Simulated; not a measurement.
# Molecular dynamics of B2SiNH6F (part 1 of 2)

The run: molecular dynamics of B2SiNH6F. Method and program: RKS PBE-d4/6-31G*.

The geometry comes from this level: PBE0-D4/def2-TZVP. Figures and captions count atoms from 1; the log counts them from 0 in places.

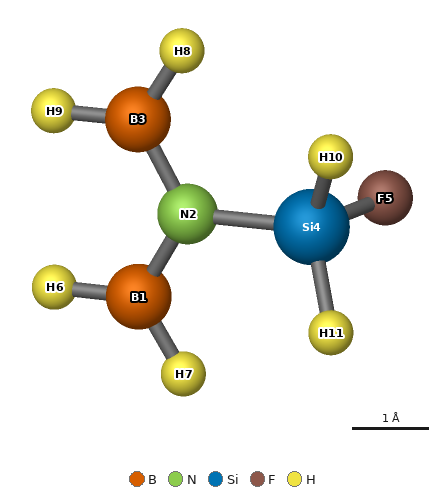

**Figure 1.** The starting structure (ball-and-stick view, seen at a tilt; atoms are numbered from 1 in the order of the input). Bond lengths as drawn: B–H 1.19 to 1.20 Å, B–N 1.43 Å, F–Si 1.60 Å, H–Si 1.48 Å and N–Si 1.75 Å.

Input file
```yaml
crystal:
  periodic: [false, false, false]
  atoms:
    - {symbol: B, position_ang: [-0.927703, -0.018190, 1.287213]}
    - {symbol: N, position_ang: [0.031400, -0.167861, 0.236356]}
    - {symbol: B, position_ang: [1.243118, -0.898377, 0.447793]}
    - {symbol: Si, position_ang: [-0.244625, 0.619823, -1.299904]}
    - {symbol: F, position_ang: [0.362000, 2.094359, -1.245800]}
    - {symbol: H, position_ang: [-0.729051, -0.545655, 2.339730]}
    - {symbol: H, position_ang: [-1.913414, 0.633760, 1.092564]}
    - {symbol: H, position_ang: [2.046044, -0.970304, -0.438048]}
    - {symbol: H, position_ang: [1.432761, -1.423299, 1.503096]}
    - {symbol: H, position_ang: [0.461903, -0.119718, -2.365016]}
    - {symbol: H, position_ang: [-1.697234, 0.738463, -1.537482]}
basis:
  gaussian: {orbitals: "6-31G*"}
hamiltonian: {xc: {name: PBE}, dispersion: d4}
md: {timestep: 1 fs, n_steps: 20, ensemble: nve, temperature: 300, initial_velocities: maxwell_boltzmann, seed: 51}
```

Hardware: 4 threads of Arm Neoverse V2, 23 GiB of memory available, shared host.

Launch command:
```bash
dft run in.yaml --threads 4 --pin off --events-out ev --progress --plain --max-ram 10444MiB
```

Output
```
Functional definition: PBE
  name "PBE"
  cite "Perdew, Burke & Ernzerhof, Phys. Rev. Lett. 77, 3865 (1996) doi:10.1103/PhysRevLett.77.3865"
  parent pbe
  parameter kappa = 0.804
  parameter beta = 0.06672455060314922
  exchange = pbe_x(kappa = kappa, mu = beta*pi^2/3)
  correlation = pbe_c(beta = beta)
1064 factors; their error is unknown
mean field evaluation 1: about -13519.0884 eV, gradient 6.0e1 eV
mean field evaluation 2: about -13499.7936 eV, gradient 1.1e2 eV
mean field evaluation 4: about -13526.0124 eV, gradient 6.0e0 eV
mean field evaluation 8: about -13525.9929 eV, gradient 2.4e-1 eV
mean field evaluation 16: about -13525.9930 eV, gradient 3.0e-5 eV
mean field -13525.99300854 eV, -497.0710748166 hartree, gradient 3.0e-5 eV, S^2 0.000000; 0 other end points of the search recorded, 0 dependent functions left out
the calculation of the forces begins
reference -13525.99304562 eV, -497.0710761792 hartree; 23, 23 occupied and 68, 68 virtual orbitals, 1064 factors
md step     0: t =     0.00 fs  T =   300.0 K  F+E_penalty+E_count = -13526.21880031 eV  E_kin = 0.349002 eV  conserved = -13525.86979831 eV  (26 SCF iters)
these checks for a lower state are left out or cut short: starts, cluster_reference, orbital_swaps, neighbouring_geometries, increment
1064 factors; their error is unknown
mean field -13525.96539284 eV, -497.0700599582 hartree, gradient 1.0e-5 eV, S^2 0.000000; 0 other end points of the search recorded, 0 dependent functions left out
[... from here on the field's lines of each further geometry are left out, up to the last ...]
md step     1: t =     1.00 fs  T =   277.3 K  F+E_penalty+E_count = -13526.19127669 eV  E_kin = 0.322623 eV  conserved = -13525.86865410 eV  (29 SCF iters, 3 dispersion substeps)
md step     2: t =     2.00 fs  T =   230.0 K  F+E_penalty+E_count = -13526.13423240 eV  E_kin = 0.267624 eV  conserved = -13525.86660883 eV  (30 SCF iters, 3 dispersion substeps)
md step     3: t =     3.00 fs  T =   182.7 K  F+E_penalty+E_count = -13526.07795348 eV  E_kin = 0.212563 eV  conserved = -13525.86539054 eV  (31 SCF iters, 3 dispersion substeps)
md step     4: t =     4.00 fs  T =   151.0 K  F+E_penalty+E_count = -13526.04118330 eV  E_kin = 0.175668 eV  conserved = -13525.86551507 eV  (31 SCF iters, 3 dispersion substeps)
md step     5: t =     5.00 fs  T =   134.7 K  F+E_penalty+E_count = -13526.02282056 eV  E_kin = 0.156659 eV  conserved = -13525.86616124 eV  (31 SCF iters, 3 dispersion substeps)
md step     6: t =     6.00 fs  T =   126.0 K  F+E_penalty+E_count = -13526.01312697 eV  E_kin = 0.146590 eV  conserved = -13525.86653683 eV  (31 SCF iters, 3 dispersion substeps)
md step     7: t =     7.00 fs  T =   119.7 K  F+E_penalty+E_count = -13526.00583023 eV  E_kin = 0.139295 eV  conserved = -13525.86653504 eV  (31 SCF iters, 3 dispersion substeps)
md step     8: t =     8.00 fs  T =   115.5 K  F+E_penalty+E_count = -13526.00074104 eV  E_kin = 0.134412 eV  conserved = -13525.86632951 eV  (31 SCF iters, 3 dispersion substeps)
md step     9: t =     9.00 fs  T =   116.4 K  F+E_penalty+E_count = -13526.00149188 eV  E_kin = 0.135464 eV  conserved = -13525.86602746 eV  (32 SCF iters, 3 dispersion substeps)
md step    10: t =    10.00 fs  T =   126.9 K  F+E_penalty+E_count = -13526.01340756 eV  E_kin = 0.147625 eV  conserved = -13525.86578236 eV  (32 SCF iters, 3 dispersion substeps)
md step    11: t =    11.00 fs  T =   150.1 K  F+E_penalty+E_count = -13526.04054410 eV  E_kin = 0.174629 eV  conserved = -13525.86591548 eV  (31 SCF iters, 3 dispersion substeps)
md step    12: t =    12.00 fs  T =   184.0 K  F+E_penalty+E_count = -13526.08071341 eV  E_kin = 0.214064 eV  conserved = -13525.86664926 eV  (31 SCF iters, 3 dispersion substeps)
md step    13: t =    13.00 fs  T =   219.3 K  F+E_penalty+E_count = -13526.12272285 eV  E_kin = 0.255114 eV  conserved = -13525.86760851 eV  (32 SCF iters, 3 dispersion substeps)
md step    14: t =    14.00 fs  T =   244.4 K  F+E_penalty+E_count = -13526.15235061 eV  E_kin = 0.284355 eV  conserved = -13525.86799511 eV  (32 SCF iters, 3 dispersion substeps)
md step    15: t =    15.00 fs  T =   254.3 K  F+E_penalty+E_count = -13526.16353767 eV  E_kin = 0.295882 eV  conserved = -13525.86765587 eV  (32 SCF iters, 3 dispersion substeps)
md step    16: t =    16.00 fs  T =   252.0 K  F+E_penalty+E_count = -13526.16045574 eV  E_kin = 0.293194 eV  conserved = -13525.86726163 eV  (27 SCF iters, 3 dispersion substeps)
md step    17: t =    17.00 fs  T =   241.8 K  F+E_penalty+E_count = -13526.14846391 eV  E_kin = 0.281288 eV  conserved = -13525.86717634 eV  (32 SCF iters, 3 dispersion substeps)
md step    18: t =    18.00 fs  T =   225.0 K  F+E_penalty+E_count = -13526.12885353 eV  E_kin = 0.261752 eV  conserved = -13525.86710191 eV  (30 SCF iters, 3 dispersion substeps)
md step    19: t =    19.00 fs  T =   202.8 K  F+E_penalty+E_count = -13526.10269742 eV  E_kin = 0.235927 eV  conserved = -13525.86677025 eV  (31 SCF iters, 3 dispersion substeps)
the calculation of the forces begins
reference -13525.85165797 eV, -497.0658802787 hartree; 23, 23 occupied and 68, 68 virtual orbitals, 1064 factors
1064 factors; their error is unknown
mean field evaluation 192: about -13525.8516 eV, gradient 2.8e-5 eV
mean field -13525.85162099 eV, -497.0658789200 hartree, gradient 1.1e-5 eV, S^2 0.000000; 1 other end points of the search recorded, 0 dependent functions left out
the calculation of the forces begins
reference -13525.85165797 eV, -497.0658802787 hartree; 23, 23 occupied and 68, 68 virtual orbitals, 1064 factors
md step    20: t =    20.00 fs  T =   179.3 K  F+E_penalty+E_count = -13526.07484854 eV  E_kin = 0.208581 eV  conserved = -13525.86626802 eV  (28 SCF iters, 3 dispersion substeps)
```

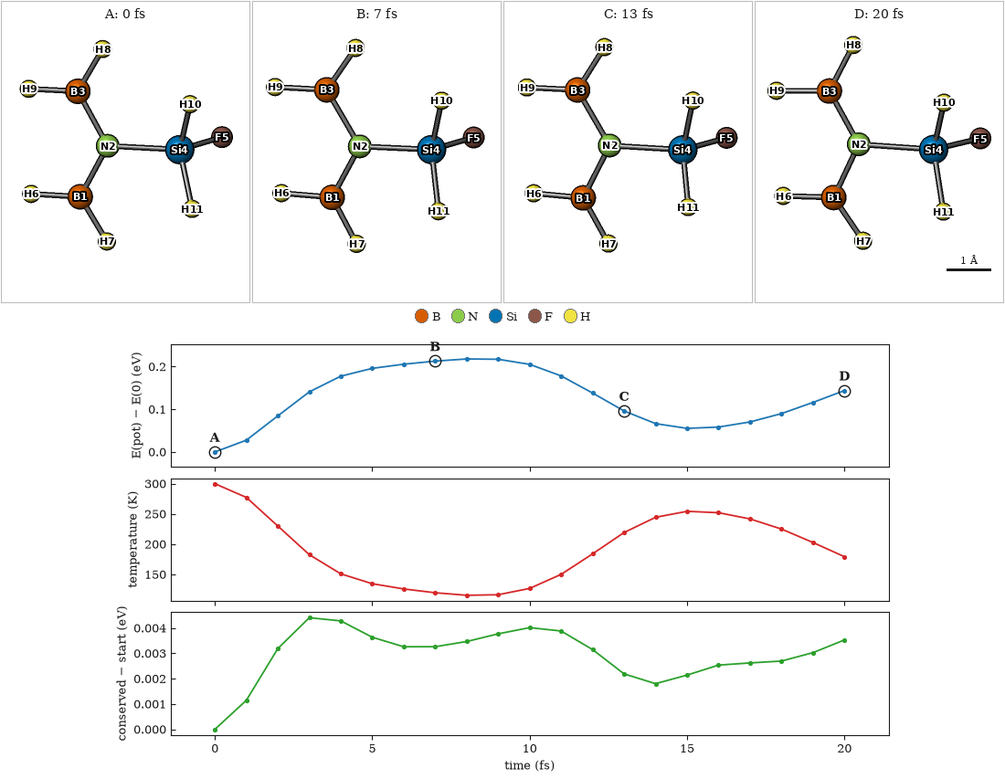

**Figure 2.** Frames of the molecular dynamics (ball-and-stick, seen at a tilt) above the curves, on which the letters mark them. The trajectory kept here has 21 frames over 20 fs. The temperature starts at 300 K, ranges from 116 to 300 K and averages 207 K over the second half. The potential energy ends 0.144 eV above its first value. The conserved quantity stays within 0.0044 eV. After an unweighted best fit of the last frame on the first, the root-mean-square displacement is 0.11 Å, and H9 has moved furthest (0.22 Å).

```
Total energy: -13526.07488551 eV, -497.0740837396 hartree
Atom 0 at    -0.943863    -0.014228     1.301829 Å, force     0.429353    -0.248306     0.497826 eV/Å
Atom 1 at     0.070245    -0.210614     0.285725 Å, force    -1.608629     1.330240    -1.085508 eV/Å
Atom 2 at     1.236135    -0.966454     0.462410 Å, force     1.387164    -1.256624     0.869260 eV/Å
Atom 3 at    -0.240082     0.613855    -1.303776 Å, force    -0.306773     1.112567     0.418304 eV/Å
Atom 4 at     0.342115     2.185219    -1.299743 Å, force    -0.609025    -1.391353     0.072864 eV/Å
Atom 5 at    -0.774847    -0.557906     2.384236 Å, force    -0.152711     0.151650    -0.380835 eV/Å
Atom 6 at    -1.879943     0.722284     1.098560 Å, force     0.032212    -0.085463    -0.071461 eV/Å
Atom 7 at     2.169712    -0.960325    -0.320209 Å, force    -0.349120     0.091636    -0.032068 eV/Å
Atom 8 at     1.324120    -1.671163     1.470955 Å, force    -0.011366     0.375442    -0.418033 eV/Å
Atom 9 at     0.503378    -0.115639    -2.358266 Å, force     0.093841    -0.129630    -0.110878 eV/Å
Atom 10 at    -1.784792     0.631454    -1.555396 Å, force     1.095053     0.049841     0.240529 eV/Å
Dipole moment:    -0.153775    -0.157565    -0.149217 e Å
```

Trajectory as extended XYZ (Å, eV, eV/Å), 19 of the 21 frames kept, from step=0 to step=20
```
11
Properties=species:S:1:pos:R:3:forces:R:3 step=0 time_fs=0.0 energy=-13526.21880 temperature=300.0
B    -0.9277   -0.0182    1.2872   -0.2090   0.0200   0.1638
N     0.0314   -0.1679    0.2364    0.0082  -0.1644   0.1895
B     1.2431   -0.8984    0.4478    0.2178  -0.1488  -0.0060
Si   -0.2446    0.6198   -1.2999   -0.2656  -0.3330  -0.3501
F     0.3620    2.0944   -1.2458    0.3952   0.9860   0.0089
H    -0.7291   -0.5457    2.3397    0.0404  -0.0948   0.2047
H    -1.9134    0.6338    1.0926   -0.1945   0.1259  -0.0318
H     2.0460   -0.9703   -0.4380    0.1606  -0.0189  -0.1675
H     1.4328   -1.4233    1.5031    0.0410  -0.0967   0.2071
H     0.4619   -0.1197   -2.3650    0.1270  -0.2270  -0.1955
H    -1.6972    0.7385   -1.5375   -0.3211  -0.0482  -0.0233
11
Properties=species:S:1:pos:R:3:forces:R:3 step=1 time_fs=1.0 energy=-13526.19128 temperature=277.3
B    -0.9272   -0.0160    1.2872   -0.5180   0.1773   0.0289
N     0.0277   -0.1650    0.2324    0.4242  -0.4534   0.4718
B     1.2499   -0.9079    0.4533   -0.3844   0.3705  -0.4625
Si   -0.2418    0.6243   -1.2984   -0.9994  -0.5777  -0.3409
F     0.3586    2.0901   -1.2489    0.5056   1.3777   0.0303
H    -0.7291   -0.5507    2.3327    0.0613  -0.1168   0.2832
H    -1.9316    0.6391    1.1003    0.1262  -0.0473   0.0058
H     2.0427   -0.9600   -0.4340    0.2971  -0.0576  -0.2603
H     1.4339   -1.4364    1.4874    0.0834  -0.2844   0.6017
H     0.4711   -0.1047   -2.3507    0.2109  -0.3468  -0.3746
H    -1.7258    0.7220   -1.5303    0.1929  -0.0415   0.0166
11
Properties=species:S:1:pos:R:3:forces:R:3 step=2 time_fs=2.0 energy=-13526.13423 temperature=230.0
B    -0.9272   -0.0137    1.2872   -0.7551   0.2661  -0.0305
N     0.0243   -0.1625    0.2288    0.7715  -0.7048   0.7407
B     1.2564   -0.9171    0.4585   -0.8375   0.7841  -0.8335
Si   -0.2394    0.6285   -1.2970   -1.5870  -0.8729  -0.3777
F     0.3554    2.0866   -1.2519    0.6068   1.7482   0.0491
H    -0.7286   -0.5568    2.3284    0.0660  -0.1038   0.2925
H    -1.9486    0.6440    1.1082    0.3983  -0.1873   0.0308
H     2.0421   -0.9503   -0.4324    0.3671  -0.0876  -0.2816
H     1.4359   -1.4521    1.4775    0.1023  -0.4088   0.8528
H     0.4823   -0.0930   -2.3399    0.2486  -0.4154  -0.4817
H    -1.7525    0.7051   -1.5229    0.6190  -0.0179   0.0390
11
Properties=species:S:1:pos:R:3:forces:R:3 step=3 time_fs=3.0 energy=-13526.07795 temperature=182.7
B    -0.9279   -0.0112    1.2872   -0.8741   0.2583  -0.0065
N     0.0214   -0.1605    0.2257    1.0418  -0.9091   0.9830
B     1.2622   -0.9256    0.4629   -1.1061   1.0260  -1.0200
Si   -0.2375    0.6325   -1.2957   -1.9609  -1.2139  -0.4755
F     0.3526    2.0839   -1.2549    0.6922   2.0772   0.0650
H    -0.7274   -0.5639    2.3269    0.0537  -0.0537   0.2306
H    -1.9618    0.6472    1.1163    0.5775  -0.2680   0.0368
H     2.0451   -0.9414   -0.4336    0.3576  -0.1112  -0.2184
H     1.4388   -1.4718    1.4757    0.0818  -0.4086   0.8556
H     0.4959   -0.0853   -2.3337    0.2217  -0.4163  -0.4922
H    -1.7732    0.6881   -1.5151    0.9148   0.0192   0.0417
11
Properties=species:S:1:pos:R:3:forces:R:3 step=4 time_fs=4.0 energy=-13526.04118 temperature=151.0
B    -0.9293   -0.0084    1.2872   -0.8573   0.1533   0.0814
N     0.0192   -0.1591    0.2232    1.2360  -1.0622   1.1877
B     1.2669   -0.9332    0.4664   -1.2032   1.0852  -0.9987
Si   -0.2363    0.6360   -1.2946   -2.1033  -1.5753  -0.6266
F     0.3501    2.0823   -1.2579    0.7554   2.3442   0.0773
H    -0.7258   -0.5716    2.3276    0.0280   0.0239   0.1176
H    -1.9695    0.6477    1.1248    0.6434  -0.2793   0.0227
H     2.0515   -0.9336   -0.4368    0.2786  -0.1313  -0.0848
H     1.4425   -1.4954    1.4821    0.0225  -0.2709   0.6053
H     0.5117   -0.0816   -2.3322    0.1301  -0.3516  -0.4087
H    -1.7852    0.6712   -1.5069    1.0697   0.0640   0.0268
```

Timing: the run behind this (11 atoms in its input) took 20 s (wall time) on 4 threads of Arm Neoverse V2. The machine was shared, so the time is rough. The program was a development build.
